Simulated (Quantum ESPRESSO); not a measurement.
# How the atoms sit in Sn₂Pt

Sn₂Pt (space group Fm3̄m, No. 225), a = 6.444 Å. The picture shows the structure after relaxing cell and atoms with PBEsol in Quantum ESPRESSO.

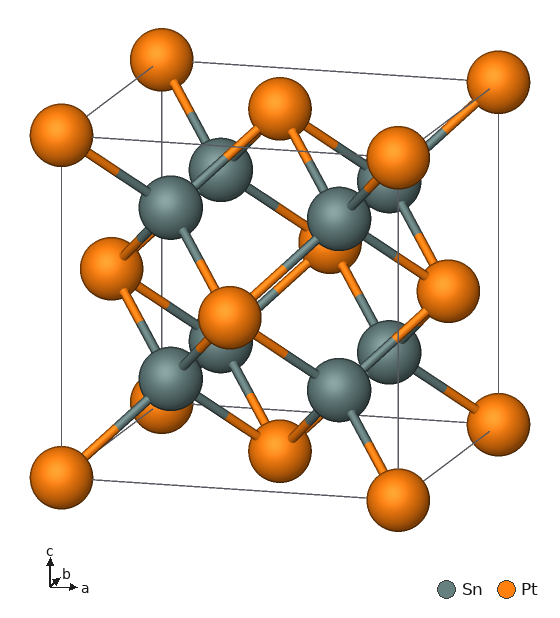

The picture shows more atoms than one cell owns: a corner is shared by eight cells, an edge by four and a face by two. That gives:

| element | place | drawn | share of each | atoms |
| --- | --- | --- | --- | --- |
| Sn | inside | 8 | 1 | 8 |
| Pt | at a corner | 8 | 1/8 | 1 |
| Pt | on a face | 6 | 1/2 | 3 |

So the cell holds 8 Sn and 4 Pt, which is four formula units of Sn₂Pt.

Its volume is 267.60 Å³ and the atoms in it weigh 1730.02 u, so the density is 1730.02 × 1.6605 / 267.60 = 10.74 g/cm³.

Run time: 46 s on 4 MPI ranks of Arm Neoverse V1, shared host (Quantum ESPRESSO's pw.x, cell relaxation, PBEsol, Sn2Pt, 3 atoms, k-mesh 9×9×9, cutoff 544.2 eV).

[This study's Quantum ESPRESSO runs used version 7.5.]
